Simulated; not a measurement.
# The band structure of SrMoO₃

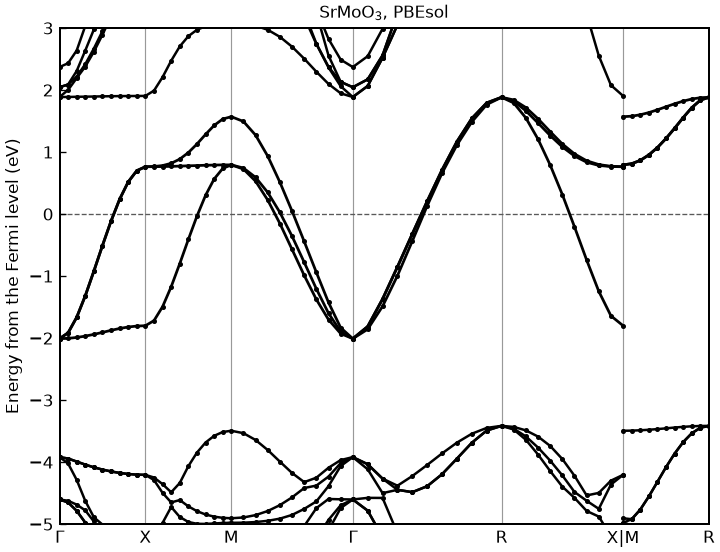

SrMoO₃ (space group Pm3̄m, No. 221); a = 3.952 Å. The bands below were taken from a PBEsol calculation by the program (a plane-wave cutoff of 472 eV and 8 × 8 × 8 k-points). Dots are the computed points. Zero is the Fermi level.

Three bands cross the Fermi level on these lines, so there is no gap. The lowest of them runs from −2.01 eV at Γ to 1.88 eV at R. The run leaves out spin–orbit coupling, which splits some of these bands by up to a few tenths of an eV.

The run (SCF, optical response and bands, PBEsol, LAPW, SrMoO3, 5 atoms, k-mesh 8×8×8, cutoff 471.7 eV, dense mesh 12×12×12) took 70 s on 4 threads of Arm Neoverse V2, shared host.
